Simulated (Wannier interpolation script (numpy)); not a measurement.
# AlFe₃: a map of the Berry curvature

AlFe₃ (space group Fm3̄m, No. 225); a = 5.774 Å. The curvature comes from a PBE run with spin–orbit coupling in Quantum ESPRESSO, interpolated by Wannier functions on 4 × 4 × 4 k-points. The map shows the z component of the Berry curvature of the filled states on the plane through Γ at right angles to [1 0 1], over one repeat of the reciprocal lattice. x, y and z run along the cube edges. The majority spins point along +z; turning them round would reverse the colours.

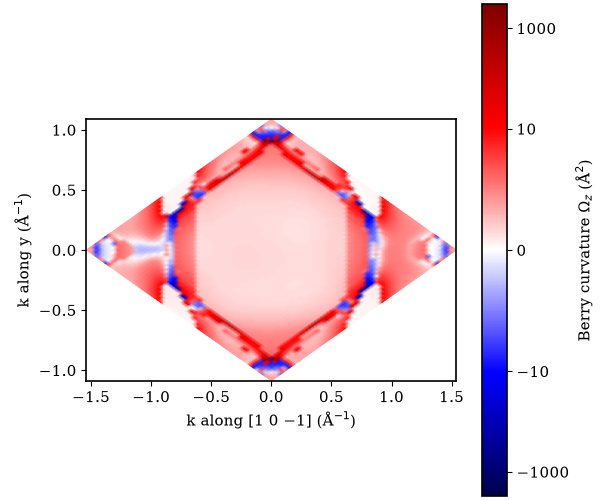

The curvature is very uneven: 0.2 % of the points hold half of its total size. Sampled on 61 × 61 points, the values run from −576 to 3009 Å², and the colour scale is logarithmic away from zero. The points lie 0.031 Å⁻¹ apart; finer structure doesn't show, so thin lines can break up into dashes, and the extremes depend on the spacing. Large values arise where a filled and an empty band nearly touch. Sums over the zone, such as the Hall conductivity, therefore need dense meshes.

Unless a measurement is named, the values are calculated.

Wall times in the study that this comes from, which may hold more runs than are used here (PBE, spin-orbit, AlFe3, 4 atoms, cutoff 925.2 eV), on shared hosts:

| program | run | k-mesh | hardware | wall time |
| --- | --- | --- | --- | --- |
| Quantum ESPRESSO's pw.x | SCF | 5×5×5 | 4 MPI ranks of Arm Neoverse V2 | 96 s |
| Quantum ESPRESSO's pw.x | states at fixed density | 4×4×4 | 4 MPI ranks of Arm Neoverse V2 | 5.1 min |
| Wannier interpolation script | sums over meshes up to 64×64×64 | 4×4×4 | 4 threads of Arm Neoverse V2 | 2.6 min |

Each time is that of one step. Some steps read the files of earlier runs, which need not all be listed here.
